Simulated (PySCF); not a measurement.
# N-Methylacetamide (C₃H₇NO): NMR shifts in gas and solvents, part 2 of 2

PySCF 2.14.0. Atoms count from 0. The steps go on from the part before.

**5. Nuclear shieldings: wB97X-D/pcSseg-2**

The job: settings as JSON, then the geometry in Å.

```
{"job": {"kind": "nmr", "xc": "wB97X-D", "basis": "pcSseg-2", "pop": false}, "charge": 0, "multiplicity": 1}
C      1.892267     0.098757    -0.062986
N      0.485722     0.280872    -0.305673
C     -0.471942    -0.379705     0.395152
C     -1.887338    -0.038491    -0.006885
O     -0.214819    -1.175133     1.276299
H      2.401099    -0.309198    -0.940627
H      2.373009     1.039595     0.217731
H      1.991262    -0.607248     0.759928
H      0.193761     0.922061    -1.021606
H     -2.045972    -0.212633    -1.073845
H     -2.572224    -0.659510     0.564856
H     -2.101659     1.013261     0.198509
```

Method: GIAO wB97X-D/pcSseg-2 NMR shielding, non-relativistic, gas phase.

Standard output:

```text
coarse grid: 9752 points
cycle   1  E = -248.3863382368  dE =  7.968e-01  |g| = 8.878e-01  |ddm| = 2.211e+00
cycle   2  E = -248.1809263481  dE =  2.054e-01  |g| = 1.421e+00  |ddm| = 1.579e+00
cycle   3  E = -248.5412910390  dE = -3.604e-01  |g| = 9.088e-02  |ddm| = 1.077e+00
cycle   4  E = -248.5426606897  dE = -1.370e-03  |g| = 4.970e-02  |ddm| = 7.163e-02
cycle   5  E = -248.5431372834  dE = -4.766e-04  |g| = 1.005e-02  |ddm| = 3.479e-02
cycle   6  E = -248.5431619331  dE = -2.465e-05  |g| = 3.742e-03  |ddm| = 1.072e-02
cycle   7  E = -248.5431663548  dE = -4.422e-06  |g| = 9.307e-04  |ddm| = 5.290e-03
final grid: 93432 points
cycle   8  E = -248.5444573742  dE = -2.394e-04  |g| = 6.932e-03  |ddm| = 5.697e-02
cycle   9  E = -248.5444616917  dE = -4.318e-06  |g| = 5.687e-03  |ddm| = 9.492e-03
cycle  10  E = -248.5444680068  dE = -6.315e-06  |g| = 1.249e-03  |ddm| = 3.292e-03
cycle  11  E = -248.5444682323  dE = -2.255e-07  |g| = 7.020e-04  |ddm| = 8.750e-04
cycle  12  E = -248.5444683170  dE = -8.468e-08  |g| = 1.385e-04  |ddm| = 5.966e-04
cycle  13  E = -248.5444683209  dE = -3.969e-09  |g| = 3.869e-05  |ddm| = 9.767e-05
cycle  14  E = -248.5444683215  dE = -5.302e-10  |g| = 7.014e-06  |ddm| = 8.059e-05
converged SCF energy = -248.5444683215

GIAO shielding tensors (ppm)
atom      isotropic    diamagn.    paramagn.     s11        s22        s33       span
  0 C      160.341     238.482     -78.142    132.505    160.993    187.524     55.020
  1 N      147.141     323.443    -176.302     46.813    163.949    230.661    183.848
  2 C        8.375     250.460    -242.085    -84.142     16.206     93.061    177.203
  3 C      161.626     242.592     -80.966    134.401    156.096    194.381     59.980
  4 O      -83.682     397.544    -481.227   -414.880   -185.699    349.532    764.412
  5 H       29.431      28.640       0.792     24.274     27.619     36.400     12.127
  6 H       29.442      28.652       0.790     24.293     27.672     36.362     12.068
  7 H       27.284      29.280      -1.996     23.108     27.875     30.868      7.761
  8 H       27.114      35.077      -7.963     20.869     29.971     30.502      9.633
  9 H       29.849      30.011      -0.162     26.302     29.179     34.065      7.764
 10 H       29.841      28.630       1.211     26.044     28.571     34.907      8.863
 11 H       29.759      29.801      -0.043     26.388     28.864     34.024      7.636
```

Wall time 38 s (1 thread of Arm Neoverse V1, shared host); peak memory 1.1 GiB.

In short: δ C2 177.9, C0 25.9, C3 24.7, N1 115.0, H8 4.52, H5 2.91 ppm (means over like atoms).

**6. NMR shieldings: B97-2/pcSseg-2**

Same as in step 5 but for these lines:

```diff
@@ -1,2 +1,2 @@
-{"job": {"kind": "nmr", "xc": "wB97X-D", "basis": "pcSseg-2", "pop": false}, "charge": 0, "multiplicity": 1}
+{"job": {"kind": "nmr", "xc": "B97-2", "basis": "pcSseg-2", "pop": false}, "charge": 0, "multiplicity": 1}
 C      1.892267     0.098757    -0.062986
```

With the program's defaults for keys left out, this is: GIAO B97-2/pcSseg-2 NMR shielding, non-relativistic, gas phase.

Standard output:

```text
coarse grid: 9752 points
cycle   1  E = -248.3816339435  dE =  6.449e-01  |g| = 8.725e-01  |ddm| = 2.217e+00
cycle   2  E = -247.7426886804  dE =  6.389e-01  |g| = 1.946e+00  |ddm| = 3.194e+00
cycle   3  E = -248.5242105220  dE = -7.815e-01  |g| = 2.136e-01  |ddm| = 2.806e+00
cycle   4  E = -248.5327210712  dE = -8.511e-03  |g| = 1.014e-01  |ddm| = 1.743e-01
cycle   5  E = -248.5347513278  dE = -2.030e-03  |g| = 2.487e-02  |ddm| = 5.836e-02
cycle   6  E = -248.5348734266  dE = -1.221e-04  |g| = 7.019e-03  |ddm| = 1.596e-02
cycle   7  E = -248.5348840508  dE = -1.062e-05  |g| = 1.047e-03  |ddm| = 5.160e-03
cycle   8  E = -248.5348842588  dE = -2.079e-07  |g| = 3.059e-04  |ddm| = 9.912e-04
final grid: 93432 points
cycle   9  E = -248.5353903480  dE = -1.007e-04  |g| = 3.012e-03  |ddm| = 4.957e-02
cycle  10  E = -248.5353889794  dE =  1.369e-06  |g| = 3.971e-03  |ddm| = 4.234e-03
cycle  11  E = -248.5353920044  dE = -3.025e-06  |g| = 1.165e-03  |ddm| = 2.803e-03
cycle  12  E = -248.5353922398  dE = -2.354e-07  |g| = 3.438e-04  |ddm| = 9.456e-04
cycle  13  E = -248.5353922634  dE = -2.364e-08  |g| = 4.484e-05  |ddm| = 2.020e-04
cycle  14  E = -248.5353922638  dE = -3.524e-10  |g| = 1.817e-05  |ddm| = 4.194e-05
converged SCF energy = -248.5353922638

GIAO shielding tensors (ppm)
atom      isotropic    diamagn.    paramagn.     s11        s22        s33       span
  0 C      159.223     239.990     -80.766    130.812    160.464    186.395     55.583
  1 N      146.425     323.581    -177.156     49.976    163.805    225.493    175.518
  2 C       13.088     251.490    -238.402    -76.767     23.432     92.600    169.367
  3 C      161.674     244.022     -82.348    135.337    156.460    193.225     57.888
  4 O      -74.958     398.720    -473.678   -397.177   -175.134    347.436    744.612
  5 H       29.415      28.713       0.702     24.266     27.640     36.339     12.072
  6 H       29.427      28.727       0.700     24.288     27.696     36.296     12.008
  7 H       27.273      29.511      -2.238     23.168     27.880     30.771      7.602
  8 H       27.067      35.122      -8.055     20.803     29.832     30.567      9.764
  9 H       29.840      30.232      -0.392     26.292     29.198     34.031      7.739
 10 H       29.884      28.603       1.281     26.166     28.645     34.841      8.675
 11 H       29.753      30.030      -0.277     26.380     28.895     33.985      7.605
```

It took 26 s on 1 thread of Arm Neoverse V1, shared host; peak memory 0.99 GiB.

In short: δ C2 172.3, C0 26.2, C3 23.7, N1 115.3, H8 4.57, H5 2.93 ppm (means over like atoms).

**7. NMR shieldings: WP04/pcSseg-2 in chloroform**

Same as in step 6 but for these lines:

```diff
@@ -1,2 +1,2 @@
-{"job": {"kind": "nmr", "xc": "B97-2", "basis": "pcSseg-2", "pop": false}, "charge": 0, "multiplicity": 1}
+{"job": {"kind": "nmr", "xc": "WP04", "basis": "pcSseg-2", "pop": false, "solvent": "chloroform"}, "charge": 0, "multiplicity": 1}
 C      1.892267     0.098757    -0.062986
```

Method: GIAO WP04/pcSseg-2 NMR shielding, non-relativistic, IEF-PCM chloroform.

Standard output:

```text
coarse grid: 9752 points
cycle   1  E = -254.1160129426  dE =  6.065e-01  |g| = 1.160e+00  |ddm| = 2.116e+00
cycle   2  E = -253.2536158568  dE =  8.624e-01  |g| = 2.293e+00  |ddm| = 3.331e+00
cycle   3  E = -254.3230063446  dE = -1.069e+00  |g| = 4.268e-01  |ddm| = 3.051e+00
cycle   4  E = -254.3582322392  dE = -3.523e-02  |g| = 1.529e-01  |ddm| = 2.970e-01
cycle   5  E = -254.3622301180  dE = -3.998e-03  |g| = 5.992e-02  |ddm| = 9.487e-02
cycle   6  E = -254.3629941409  dE = -7.640e-04  |g| = 9.289e-03  |ddm| = 3.768e-02
cycle   7  E = -254.3630120752  dE = -1.793e-05  |g| = 1.660e-03  |ddm| = 5.817e-03
cycle   8  E = -254.3630125652  dE = -4.900e-07  |g| = 6.668e-04  |ddm| = 1.461e-03
final grid: 93432 points
cycle   9  E = -254.3695948330  dE = -1.462e-04  |g| = 8.925e-03  |ddm| = 5.811e-02
cycle  10  E = -254.3695718475  dE =  2.299e-05  |g| = 1.376e-02  |ddm| = 1.253e-02
cycle  11  E = -254.3696102474  dE = -3.840e-05  |g| = 3.750e-03  |ddm| = 8.440e-03
cycle  12  E = -254.3696128496  dE = -2.602e-06  |g| = 3.130e-04  |ddm| = 2.222e-03
cycle  13  E = -254.3696128640  dE = -1.432e-08  |g| = 1.637e-04  |ddm| = 2.427e-04
cycle  14  E = -254.3696128694  dE = -5.410e-09  |g| = 4.284e-05  |ddm| = 1.054e-04
cycle  15  E = -254.3696128697  dE = -3.247e-10  |g| = 1.104e-05  |ddm| = 2.386e-05
converged SCF energy = -254.3696128697

GIAO shielding tensors (ppm)
atom      isotropic    diamagn.    paramagn.     s11        s22        s33       span
  0 C      146.006     238.975     -92.969    117.949    146.465    173.605     55.656
  1 N      124.153     321.611    -197.458     14.455    153.253    204.752    190.297
  2 C       -6.180     250.722    -256.902    -91.390     -7.474     80.326    171.716
  3 C      148.768     242.475     -93.707    123.559    141.764    180.982     57.422
  4 O      -50.517     399.073    -449.590   -339.514   -150.266    338.228    677.742
  5 H       29.536      28.796       0.740     24.878     27.716     36.014     11.136
  6 H       29.540      28.805       0.735     24.884     27.757     35.980     11.096
  7 H       27.862      29.873      -2.011     23.813     28.587     31.186      7.373
  8 H       26.477      34.284      -7.807     20.696     29.238     29.498      8.802
  9 H       29.835      30.211      -0.376     26.459     29.182     33.865      7.406
 10 H       30.199      29.182       1.016     26.669     29.124     34.803      8.134
 11 H       29.783      30.040      -0.257     26.572     28.918     33.860      7.289
```

Wall time 28 s (1 thread of Arm Neoverse V1, shared host); peak memory 1.1 GiB.

Key values: δ C2 181.3, C0 29.1, C3 26.3, N1 125.9, H8 5.39, H5 2.89 ppm (means over like atoms).

**8. Shielding tensors: wB97X-D/pcSseg-2 in chloroform**

Same as in step 7 but for these lines:

```diff
@@ -1,2 +1,2 @@
-{"job": {"kind": "nmr", "xc": "WP04", "basis": "pcSseg-2", "pop": false, "solvent": "chloroform"}, "charge": 0, "multiplicity": 1}
+{"job": {"kind": "nmr", "xc": "wB97X-D", "basis": "pcSseg-2", "pop": false, "solvent": "chloroform"}, "charge": 0, "multiplicity": 1}
 C      1.892267     0.098757    -0.062986
```

Level: GIAO wB97X-D/pcSseg-2 NMR shielding, non-relativistic, IEF-PCM chloroform.

Standard output:

```text
coarse grid: 9752 points
cycle   1  E = -248.4111028453  dE =  7.723e-01  |g| = 8.603e-01  |ddm| = 2.211e+00
cycle   2  E = -248.2757723070  dE =  1.353e-01  |g| = 1.263e+00  |ddm| = 1.225e+00
cycle   3  E = -248.5512697215  dE = -2.755e-01  |g| = 7.876e-02  |ddm| = 7.974e-01
cycle   4  E = -248.5522928492  dE = -1.023e-03  |g| = 4.328e-02  |ddm| = 6.154e-02
cycle   5  E = -248.5526509984  dE = -3.581e-04  |g| = 8.774e-03  |ddm| = 3.115e-02
cycle   6  E = -248.5526691501  dE = -1.815e-05  |g| = 3.097e-03  |ddm| = 9.495e-03
cycle   7  E = -248.5526720440  dE = -2.894e-06  |g| = 7.102e-04  |ddm| = 3.907e-03
final grid: 93432 points
cycle   8  E = -248.5539038653  dE = -2.385e-04  |g| = 6.857e-03  |ddm| = 5.618e-02
cycle   9  E = -248.5539083758  dE = -4.510e-06  |g| = 5.459e-03  |ddm| = 9.171e-03
cycle  10  E = -248.5539142066  dE = -5.831e-06  |g| = 1.107e-03  |ddm| = 3.071e-03
cycle  11  E = -248.5539143874  dE = -1.808e-07  |g| = 6.194e-04  |ddm| = 8.044e-04
cycle  12  E = -248.5539144545  dE = -6.707e-08  |g| = 1.243e-04  |ddm| = 4.874e-04
cycle  13  E = -248.5539144576  dE = -3.140e-09  |g| = 3.803e-05  |ddm| = 9.099e-05
cycle  14  E = -248.5539144581  dE = -4.857e-10  |g| = 6.670e-06  |ddm| = 7.422e-05
converged SCF energy = -248.5539144581

GIAO shielding tensors (ppm)
atom      isotropic    diamagn.    paramagn.     s11        s22        s33       span
  0 C      160.582     238.772     -78.190    132.738    161.506    187.502     54.763
  1 N      141.348     323.531    -182.183     31.799    167.176    225.069    193.270
  2 C        4.670     250.511    -245.841    -79.188     -0.912     94.110    173.298
  3 C      161.288     242.187     -80.898    134.010    154.698    195.157     61.146
  4 O      -44.829     398.921    -443.751   -345.455   -138.061    349.028    694.483
  5 H       29.301      28.418       0.883     24.221     27.375     36.308     12.087
  6 H       29.301      28.420       0.881     24.229     27.413     36.262     12.033
  7 H       27.531      29.679      -2.148     23.324     28.273     30.996      7.672
  8 H       26.340      34.407      -8.067     20.160     29.248     29.612      9.452
  9 H       29.566      29.537       0.029     25.941     28.840     33.915      7.974
 10 H       29.964      28.737       1.227     26.143     28.719     35.030      8.887
 11 H       29.503      29.354       0.149     26.054     28.553     33.902      7.847
```

It took 36 s on 1 thread of Arm Neoverse V1, shared host; peak memory 1.2 GiB.

Key values: δ C2 182.4, C0 26.5, C3 25.8, N1 123.2, H8 5.27, H5 2.90 ppm (means over like atoms).

**9. Side by side: NMR shifts**

Shifts (ppm) of some atoms, chosen among heavy atoms and hydrogens apart, means over like atoms, with basis size and wall time:

| run | C2 | C0 | C3 | H8 | H9 | N1 | O4 | functions | time |
| --- | --- | --- | --- | --- | --- | --- | --- | --- | --- |
| PBE0/pcSseg-2 | 175.3 | 25.7 | 23.8 | 4.59 | 1.81 | 117.5 | 413.6 | 278 | 29 s |
| KT3/pcSseg-2 | 161.9 | 26.3 | 22.3 | 4.62 | 1.81 | 116.1 | 383.0 | 278 | 45 s |
| wB97X-D/pcSseg-2 | 177.9 | 25.9 | 24.7 | 4.52 | 1.82 | 115.0 | 411.9 | 278 | 38 s |
| B97-2/pcSseg-2 | 172.3 | 26.2 | 23.7 | 4.57 | 1.81 | 115.3 | 402.6 | 278 | 26 s |
| WP04/pcSseg-2 in chloroform | 181.3 | 29.1 | 26.3 | 5.39 | 1.93 | 125.9 | 373.9 | 278 | 28 s |
| wB97X-D/pcSseg-2 in chloroform | 182.4 | 26.5 | 25.8 | 5.27 | 1.94 | 123.2 | 380.0 | 278 | 36 s |
| measured | – | 26.1 | – | – | – | – | – | – | – |

Measured: solution, not stated per compound (mostly CDCl3 or CCl4); Pretsch, Buehlmann, Badertscher, Structure Determination of Organic Compounds, 4th ed. (2009).

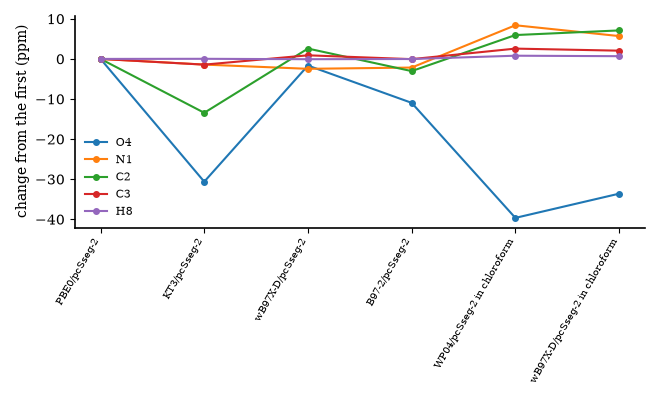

How five of the tabulated atoms move from run to run.

**10. Results**

The summary covers parts 1 to 2.

```
                                                              quantity                                 value
                                  rotational constants (main isotopes)                 10.01, 3.91, 2.91 GHz
                                13C shifts against TMS (PBE0/pcSseg-2)                 175.3, 25.7, 23.8 ppm
1H shifts against TMS (PBE0/pcSseg-2, means over atoms taken as alike)                  4.59, 2.92, 1.81 ppm
                                15N shifts against NH3 (PBE0/pcSseg-2)                             117.5 ppm
                                17O shifts against H2O (PBE0/pcSseg-2)                             413.6 ppm
                              measured, and computed on the same scale  C0 δ 26.1, 25.7; H5 δ 2.79, 2.92 ppm
                      range of the shift of O4 (wB97X-D/pcSseg-2 runs)                    380.0 to 411.9 ppm
```

In words: Over 7 steps the energy fell by 0.108 eV; of the close pairs, C2–C3 changed most, 1.466 to 1.510 Å. No frequency check was run at this level, so the end point may be a saddle. At PBE0/pcSseg-2: The largest span, 765 ppm, is at O4, where the paramagnetic term is -482 ppm. The one measured 13C shift is missed by -0.4 ppm (computed less measured, unscaled). The one measured 1H shift is missed by +0.13 ppm (computed less measured, unscaled). Vibration, temperature and solvent are missing from the calculation, and it holds one conformer, so part of the miss against the measured shifts is not the functional's. At one level, wB97X-D/pcSseg-2: In ppm, O4 moves most: its shift spreads over 32.0 ppm, from 380.0 (wB97X-D/pcSseg-2 in chloroform) to 411.9 (wB97X-D/pcSseg-2).
